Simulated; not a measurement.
# AlN: X-ray emission and the states behind it

AlN (space group P6₃mc, No. 186), with a = 3.113 Å and c = 4.981 Å. Calculated with the PBEsol functional (a plane-wave cutoff of 420 eV and 12 × 12 × 6 k-points); the density of states was taken on 18 × 18 × 10 k-points. Each emission line was made from the density of states around the emitting atom, broadened by 0.8 eV (Gaussian, full width), by the core hole's lifetime and by 0.08 eV more for each eV of depth, for the lifetime of the hole that is left in the band, without transition matrix elements; energies count from the valence-band top, not from the core level.

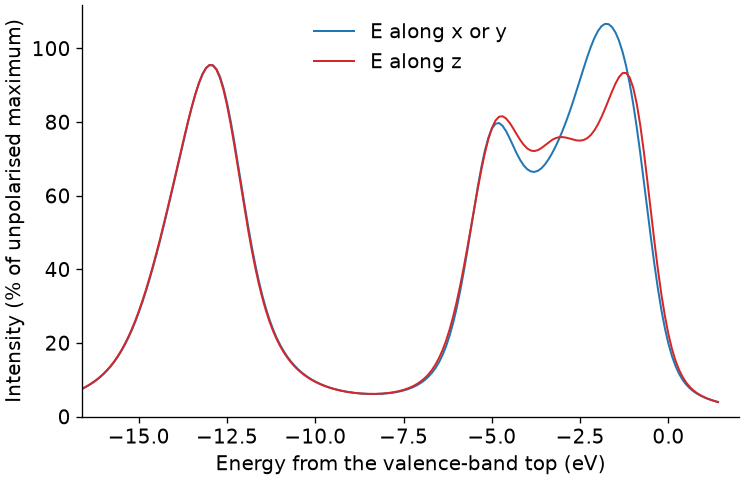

Peaks of over 60 % of a curve's maximum lie at −13.0, −4.8 and −1.8 eV with E along x or y; −13.0, −4.7, −3.0 and −1.2 eV with E along z. The Al K-beta line shows p states of Al, and light polarised along an axis picks the p orbitals that point along it. The difference between the curves is the anisotropy of these orbitals in the crystal.

Run time: 12 s on 2 threads of Arm Neoverse V1, shared host (SCF, bands and DOS, PBEsol, AlN, 4 atoms, k-mesh 12×12×6, cutoff 420 eV, dense mesh 18×18×10).
